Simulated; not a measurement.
# Single-point calculation of Al11P12 (part 1 of 2)

The run: single-point calculation of Al11P12 (slab, 23 atoms in the cell). Method and program: DFT PBE, scalar-relativistic, plane waves, PAW, spin-polarised.

The structure derives from an entry of the Crystallography Open Database. It belongs to a series of runs on one base structure; here: Al vacancy. Figures and captions count atoms from 1; the log counts them from 0 in places.

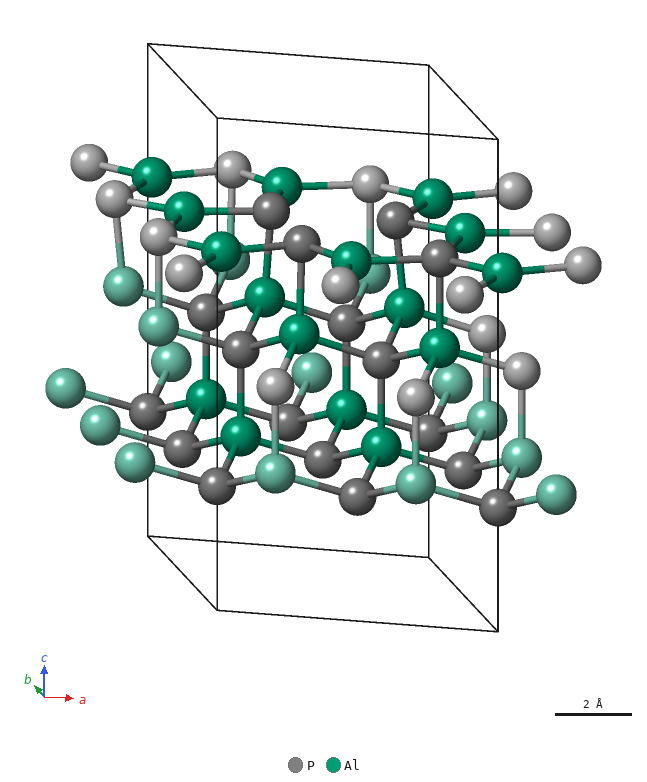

*The structure as given in the input (ball-and-stick view of the cell of the calculation, with the vacuum cut short, seen slightly off an axis; neighbours outside the cell are drawn fainter). An atom can appear more than once, as a periodic image.*

## Input
```yaml
crystal:
  lattice:
    - [7.70887812, 0.0, 0.0]
    - [-3.85443906, 6.6760843, 0.0]
    - [0.0, 0.0, 25.081056488]
  atoms:
    - { symbol: P, position: [0.0, 0.0, 0.3588365588], spin: 0.3 }
    - { symbol: P, position: [-5.0e-10, 0.4999999995, 0.3588365588], spin: 0.3 }
    - { symbol: P, position: [0.5000000005, 0.0, 0.3588365588], spin: 0.3 }
    - { symbol: P, position: [0.5, 0.4999999995, 0.3588365588], spin: 0.28 }
    - { symbol: Al, position: [0.1666666665, 0.333333333, 0.390206209] }
    - { symbol: Al, position: [0.166666666, 0.8333333325, 0.390206209] }
    - { symbol: Al, position: [0.666666667, 0.333333333, 0.390206209] }
    - { symbol: Al, position: [0.6666666665, 0.8333333325, 0.390206209] }
    - { symbol: P, position: [0.1666666665, 0.333333333, 0.4843151699] }
    - { symbol: P, position: [0.166666666, 0.8333333325, 0.4843151699] }
    - { symbol: P, position: [0.666666667, 0.333333333, 0.4843151699] }
    - { symbol: P, position: [0.6666666665, 0.8333333325, 0.4843151699] }
    - { symbol: Al, position: [0.3343362609, 0.1686725212, 0.518463342] }
    - { symbol: Al, position: [0.3343362604, 0.6656637386, 0.518463342] }
    - { symbol: Al, position: [0.833333334, 0.1666666665, 0.5153506164] }
    - { symbol: Al, position: [0.8313274788, 0.6656637386, 0.518463342] }
    - { symbol: P, position: [0.3523549501, 0.2047098996, 0.6140357103] }
    - { symbol: P, position: [0.3523549496, 0.6476450494, 0.6140357103] }
    - { symbol: P, position: [0.833333334, 0.1666666665, 0.6125089844] }
    - { symbol: P, position: [0.7952901003, 0.6476450494, 0.6140357103] }
    - { symbol: Al, position: [0.0124289177, -0.0124289177, 0.6153469666] }
    - { symbol: Al, position: [0.0124289172, 0.5248578348, 0.6153469666] }
    - { symbol: Al, position: [0.4751421651, -0.0124289177, 0.6153469666] }
basis:
  ecutwfc: 420.0
  fft_grid_basis: typed
kpoints:
  mp_grid: { grid: [9, 9, 1] }
hamiltonian:
  xc: pbe
  pseudopotentials: { kind: paw }
scf:
  occupations: { method: gaussian, width: 0.05 }
output:
  forces: true
  eigenvalues: true
  populations: true
  band_densities:
    - { e_range: [-2.0, -1.0] }
    - { e_range: [-1.0, -0.5] }
    - { e_range: [-0.5, -0.25] }
    - { e_range: [-0.25, 0.0] }
    - { e_range: [0.0, 0.25] }
    - { e_range: [0.25, 0.5] }
    - { e_range: [0.5, 1.0] }
    - { e_range: [1.0, 1.5] }
  band_residual_tolerance: 1.0e-05
  write_potential: true
  elf: true
  write_density: true
  volumetric_format: npy
efield:
  axis: 3
  dipole_correction: true
  ramp_width: 0.04
magnetization:
  spin_polarized: true
checkpoint:
  read: start.run
  write: ck
  compress: false
  write_wavefunctions: false
  write_every: 100000
```

Hardware: 4 threads of Arm Neoverse V2, 24 GiB of memory available, shared host.

Run as:
```bash
dft run input.yaml --threads 4 --pin off --max-ram 8847MiB --backend cpu --events-out ev --progress --plain --runs-dir out
```

## Output
```
Warning: checkpoint.read: spin seed differs: saved 647663934934…, current 599970afd3b6…; the loaded state replaces the seed-built initial guess (but the starting_ns of a DFT+U solve that opens without the state's occupation matrices), so the run may converge into the producing seed's basin, or, where the symmetry group that follows from this deck's starting moments and starting_ns does not hold the saved magnetisation, lose that magnetisation at its first build. Where atoms have moved since the state was saved, this difference can also decide whether moments are moved with them. A self-consistent run of this deck without the state starts from its starting moments and, under a DFT+U term, its starting_ns
Engine: dft, aarch64-unknown-linux-gnu
Pseudopotentials: kind: paw
Pseudopotential: P, paw, valence charge 5, recommended cutoff 420 eV (normal), P.paw
Pseudopotential: Al, paw, valence charge 3, recommended cutoff 420 eV (normal), Al.paw
Functional definition: PBE
  parameter kappa = 0.804
  parameter beta = 0.06672455060314922
  exchange = pbe_x(kappa = kappa, mu = beta*pi^2/3)
  correlation = pbe_c(beta = beta)
Crystal: 23 atoms, lattice volume = 1290.800 Å³
Basis set: ecut = 420 eV, 25133 PW (Γ), exchange–correlation on 108×108×360 points (8 copies of the dense FFT grid, shifted against one another)
Bands: 71, of which v1, the nominal top of the filled ones, is band 47 counted from 1 (46 counted from 0)
Symmetry: 6 space group operations
k-points: 12 of 81 (time reversal used)
Non-local potential: P, projectors of the file, l = 0: 2, l = 1: 2, l = 2: 2
Non-local potential: Al, projectors of the file, l = 0: 2, l = 1: 2, l = 2: 1
PAW form: soft (Blöchl's): semilocal exchange-correlation on the pseudo side does not see the compensation charge
PAW one-centre angular grid: P, 110 points (default); XC on 64 Gauss nodes
PAW one-centre angular grid: Al, 110 points (default); XC on 64 Gauss nodes
Initial density: read from a saved state, or passed on in memory by an earlier SCF of this step, an earlier step, the calling program or the single point that the run made first
Stability of the state it starts from, as read at its close in the collinear treatment: not read negative (Ritz values of 1 − χ₀K, real part plus size of imaginary part, from 0.66 to 0.89, by its mixing steps under the symmetry group of the SCF that read it); its run was given moments
Starting moments: Σ|m| = 1.18 μB on 4 of 23 sites; this step starts from the density that it was given
Initial wavefunctions: pseudopotential atomic-orbital guess
Functional: x = pbe(κ = 0.804, μ = 0.2195149727645171), c = pbe(β = 0.06672455060314922)
iter 1 solved again at ethr=2.23e-6 eV; its pass at ethr=3.10e-3 eV (dr2=2.08e-3 eV) is discarded
SCF iter   1: F=—  HF=-14986.245851 eV  |F-HF|=—  |Δ(HF+E_count)|=         —  Δρ=4.51e-5 (↑6.11e-7 ↓4.51e-5)  dr2=4.16e-5  dr2_m=6.07e-6  M=3.000 μB ∫|m|=3.128 μB  β_m=1.20  ethr=2.23e-6  p=0.336 e·Å  D=4.71e-2 V/Å  ΔV_dip=-1.18 eV  dr2_dipole=4.12e-6  V_vac-E_F(+/−)=4.44/5.62 eV  ⟨swp⟩=5.4  Hψ=16000  notcnv=0  defer=11
efield: sawtooth ramp at fractional position 0.9800 (handed on by an earlier solve), width 0.0400; the density the first Hamiltonian is built on has a dipole p = 0.336 e·Å; the dipole correction subtracts the counter field D = 4.71e-2 V/Å, which shifts the + side's vacuum level by -1.18 eV against the − side's; the planar-averaged density in the ramp window peaks in size at 9.9e-8 e/Å³
preconditioner: auto → LDOS  [metal: Δε(μ)=0.007 eV  Ē_g=7.998 eV  σ=0.050 eV  W_gap=0.08  n_scr=110 (ndim 8)  ℏωp=10.0 eV  f_vac=0.572  D(μ)=20.40/eV (n_scr^D=96)]
spin=Collinear: LDOS preconditioning applied to the charge; magnetization (m = ρ↑ − ρ↓) channel mixes plain (no charge-response kernel on spin).
SCF iter   2: F=—  HF=-14986.245796 eV  |F-HF|=—  |Δ(HF+E_count)|=   5.56e-5  Δρ=2.68e-5 (↑1.39e-5 ↓2.68e-5)  dr2=5.46e-5  dr2_m=5.88e-7  M=3.000 μB ∫|m|=3.129 μB  β_m=0.30  ethr=4.47e-8  p=0.336 e·Å  D=4.70e-2 V/Å  ΔV_dip=-1.18 eV  dr2_dipole=1.32e-5  V_vac-E_F(+/−)=4.44/5.62 eV  ⟨swp⟩=2.2  Hψ=2856  notcnv=0  defer=3
density mixer auto → msr1: a metal under ldos (density of states about μ 0.60 of a free-electron gas's, 110 screened modes)
SCF iter   3: F=—  HF=-14986.245790 eV  |F-HF|=—  |Δ(HF+E_count)|=   6.14e-6  Δρ=2.32e-5 (↑7.43e-6 ↓2.32e-5)  dr2=3.80e-5  dr2_m=8.36e-7  M=3.000 μB ∫|m|=3.129 μB  β_m=0.60  ethr=4.47e-8  p=0.335 e·Å  D=4.70e-2 V/Å  ΔV_dip=-1.18 eV  dr2_dipole=1.07e-5  V_vac-E_F(+/−)=4.44/5.62 eV  ⟨swp⟩=1.0  Hψ=1697  notcnv=0  defer=2
SCF iter   4: F=—  HF=-14986.245782 eV  |F-HF|=—  |Δ(HF+E_count)|=   7.83e-6  Δρ=1.44e-5 (↑8.91e-6 ↓1.44e-5)  dr2=1.26e-5  dr2_m=1.31e-6  M=3.000 μB ∫|m|=3.128 μB  β_m=0.80  ethr=4.09e-8  p=0.335 e·Å  D=4.70e-2 V/Å  ΔV_dip=-1.18 eV  dr2_dipole=4.89e-6  V_vac-E_F(+/−)=4.44/5.62 eV  ⟨swp⟩=1.6  Hψ=1989  notcnv=0  defer=2
SCF iter   5: F=—  HF=-14986.245785 eV  |F-HF|=—  |Δ(HF+E_count)|=   3.73e-6  Δρ=1.76e-5 (↑3.56e-6 ↓1.76e-5)  dr2=1.75e-5  dr2_m=9.19e-7  M=3.000 μB ∫|m|=3.128 μB  β_m=0.90  ethr=1.35e-8  p=0.335 e·Å  D=4.69e-2 V/Å  ΔV_dip=-1.18 eV  dr2_dipole=1.37e-6  V_vac-E_F(+/−)=4.44/5.62 eV  ⟨swp⟩=2.1  Hψ=2442  notcnv=0  defer=2
SCF iter   6: F=—  HF=-14986.245788 eV  |F-HF|=—  |Δ(HF+E_count)|=   2.37e-6  Δρ=2.67e-5 (↑4.91e-6 ↓2.67e-5)  dr2=4.93e-5  dr2_m=1.51e-6  M=3.000 μB ∫|m|=3.129 μB  β_m=0.95  ethr=1.35e-8  p=0.335 e·Å  D=4.69e-2 V/Å  ΔV_dip=-1.18 eV  dr2_dipole=1.58e-6  V_vac-E_F(+/−)=4.44/5.62 eV  ⟨swp⟩=1.1  Hψ=1671  notcnv=0  defer=2  recentre
SCF iter   7: F=-14986.245767 eV  HF=-14986.245784 eV  |F-HF|=1.71e-5  |Δ(HF+E_count)|=   3.31e-6  Δρ=1.48e-5 (↑6.31e-6 ↓1.48e-5)  dr2=1.99e-5  dr2_m=4.59e-7  M=3.000 μB ∫|m|=3.128 μB  β_m=0.98  ethr=1.35e-8  p=0.335 e·Å  D=4.69e-2 V/Å  ΔV_dip=-1.18 eV  dr2_dipole=2.76e-6  V_vac-E_F(+/−)=4.44/5.62 eV  ⟨swp⟩=2.0  Hψ=1920  notcnv=0  defer=2
SCF iter   8: F=-14986.245778 eV  HF=-14986.245785 eV  |F-HF|=7.08e-6  |Δ(HF+E_count)|=   7.20e-7  Δρ=9.77e-6 (↑6.33e-6 ↓9.77e-6)  dr2=7.39e-6  dr2_m=4.31e-7  M=3.000 μB ∫|m|=3.129 μB  β_m=0.82  ethr=1.35e-8  p=0.335 e·Å  D=4.69e-2 V/Å  ΔV_dip=-1.18 eV  dr2_dipole=2.05e-6  V_vac-E_F(+/−)=4.44/5.62 eV  ⟨swp⟩=2.3  Hψ=2546  notcnv=0  defer=2
SCF iter   9: F=-14986.245779 eV  HF=-14986.245785 eV  |F-HF|=5.95e-6  |Δ(HF+E_count)|=   1.74e-7  Δρ=1.36e-5 (↑2.33e-6 ↓1.36e-5)  dr2=8.84e-6  dr2_m=6.53e-7  M=3.000 μB ∫|m|=3.129 μB  β_m=0.91  ethr=7.94e-9  p=0.334 e·Å  D=4.69e-2 V/Å  ΔV_dip=-1.18 eV  dr2_dipole=2.85e-7  V_vac-E_F(+/−)=4.44/5.62 eV  ⟨swp⟩=2.0  Hψ=2402  notcnv=0  defer=2
SCF iter  10: F=-14986.245783 eV  HF=-14986.245785 eV  |F-HF|=2.50e-6  |Δ(HF+E_count)|=   5.87e-8  Δρ=7.66e-6 (↑1.67e-6 ↓7.66e-6)  dr2=3.52e-6  dr2_m=1.73e-7  M=3.000 μB ∫|m|=3.129 μB  β_m=0.95  ethr=7.94e-9  p=0.334 e·Å  D=4.68e-2 V/Å  ΔV_dip=-1.17 eV  dr2_dipole=1.62e-7  V_vac-E_F(+/−)=4.44/5.62 eV  ⟨swp⟩=1.7  Hψ=1814  notcnv=0  defer=2
SCF iter  11: F=-14986.245785 eV  HF=-14986.245785 eV  |F-HF|=1.28e-7  |Δ(HF+E_count)|=   5.38e-8  Δρ=1.39e-6 (↑1.26e-6 ↓1.39e-6)  dr2=2.97e-7  dr2_m=5.78e-9  M=3.000 μB ∫|m|=3.129 μB  β_m=0.87  ethr=3.78e-9  p=0.334 e·Å  D=4.68e-2 V/Å  ΔV_dip=-1.17 eV  dr2_dipole=1.44e-8  V_vac-E_F(+/−)=4.44/5.62 eV  ⟨swp⟩=1.9  Hψ=1989  notcnv=0  defer=2
SCF iter  12: F=-14986.245785 eV  HF=-14986.245785 eV  |F-HF|=7.22e-10  |Δ(HF+E_count)|=   7.56e-8  Δρ=7.26e-7 (↑4.54e-7 ↓7.26e-7)  dr2=4.10e-8  dr2_m=2.04e-9  M=3.000 μB ∫|m|=3.129 μB  β_m=0.79  ethr=1.08e-10  p=0.334 e·Å  D=4.68e-2 V/Å  ΔV_dip=-1.17 eV  dr2_dipole=4.04e-10  V_vac-E_F(+/−)=4.44/5.62 eV  ⟨swp⟩=28.4  Hψ=18257  notcnv=0
SCF iter  13: F=-14986.245785 eV  HF=-14986.245785 eV  |F-HF|=3.80e-9  |Δ(HF+E_count)|=   2.04e-8  Δρ=3.04e-7 (↑1.80e-7 ↓3.04e-7)  dr2=5.02e-9  dr2_m=4.34e-10  M=3.000 μB ∫|m|=3.129 μB  ethr=4.41e-11  p=0.334 e·Å  D=4.68e-2 V/Å  ΔV_dip=-1.17 eV  dr2_dipole=2.08e-10  V_vac-E_F(+/−)=4.44/5.62 eV  ⟨swp⟩=22.2  Hψ=13737  notcnv=0
SCF 1 converged in 13 iterations: F = -14986.245785 eV  dr2 = 5.02e-9
  greatest PAW one-centre occupation: 0.808 electrons in one spin orbital (limit 2), on the P atom at site 19 (counted from 0), in its partial waves of l = 0
```

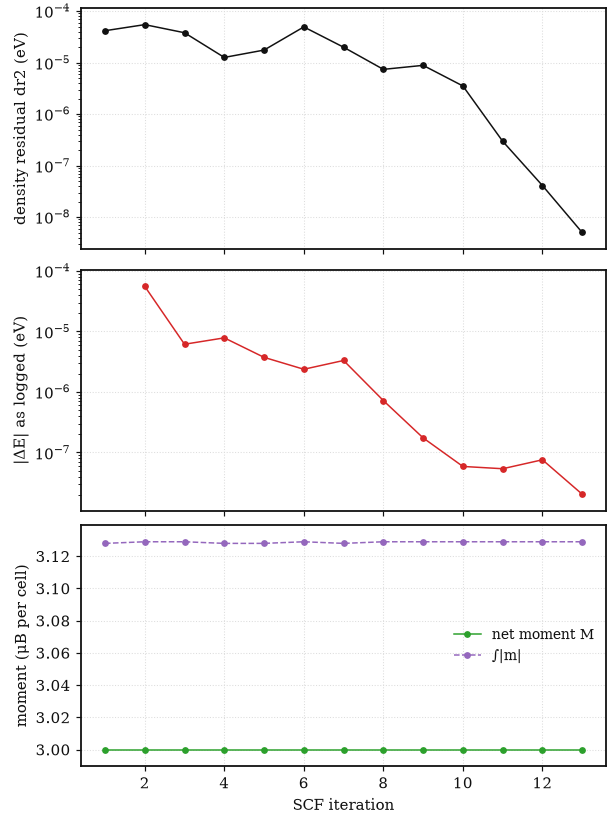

*Convergence of the self-consistent field: density residual dr2, size of the energy change and magnetic moment against the SCF iteration.*

The residual comes down, with one marked jump up, by a factor of about 3, at step 6. The net moment stays at 3.0 μB per cell.

```
at 1 of the mixer's solves, the last at iteration 6, it left a direction of its history that read negative out of its fit and stepped the other way along it
WARN: The output density's exchange-correlation potential varies sharply where the density is thin. Do not read a vacuum level from v_tot or v_xc, or from such a field of the output density. On a cell that repeats whose density bears no net charge and no dipole along the vacuum's axis use v_es (v_loc + v_h of the components); under efield.dipole_correction with no amplitude use v_es + v_field, which holds any external_charges[].barrier, or the levels of the report's work_function block, which leave it out; under a non-zero efield.amplitude the vacuum is tilted and has no level; on a cell that repeats and bears such a dipole with no correction it is tilted too, and efield.dipole_correction with no amplitude gives each side of its ramp a level where efield: is served; in a cell that repeats whose density bears a net charge (total_charge, or a fill off its count) it is curved and has none; of a slab under crystal.periodic whose density bears no net charge use v_es, which has a level on each side, short of where the two are joined; of another it falls or rises all the way out and has none; of a slab beside external_charges read slab_vacuum_level instead, which it has where they leave it neutral. The grid or the basis barely resolves most such structure, and the values can differ between equally converged runs; as a rule a tighter scf.convergence.dr2_threshold does not remove it. Where the density itself ripples (under the LDA too) a higher basis.ecutwfc lessens it. The files hold the spikes' plane waves up to the density's cutoff. Files: v_tot_of_output_density and the like, and their columns of v_z.tsv (output.write_potential); v_xc_of_output_density and the like, and their columns of v_comp_z.tsv (output.write_potential_components). Measured: with its Gaussian average of σ = 0.25 Å subtracted twice, the exchange-correlation potential is over 0.1 eV at 164 of the grid points where the equally averaged density (valence and model cores) is under 1e-3 e/Å³, and 0.246 eV at the most among them, at an averaged density of 1.8e-9 e/Å³. The input density's (outcome.potential() and, of a run that writes arrays, v_tot and v_xc) is over 0.1 eV, so measured, at 12 points of its own thin density, 0.225 eV at the most. See output.write_potential in the manual, Limitations
SCF converged after 13 iterations
Magnetization: 2.9999 μB (47.9999 up, 45.0001 down)
Absolute magnetization: 3.1324 μB (∫|ρ↑−ρ↓|, with the PAW one-centre terms)
Spin contamination: 0.0149 ħ² per cell (⟨S²⟩ above its minimum at these occupations)
```

Time and hardware: the run behind this (23 atoms in its input) took 2.1 min (wall time) on 4 threads of Arm Neoverse V2. The machine was shared, and the program was a development build.
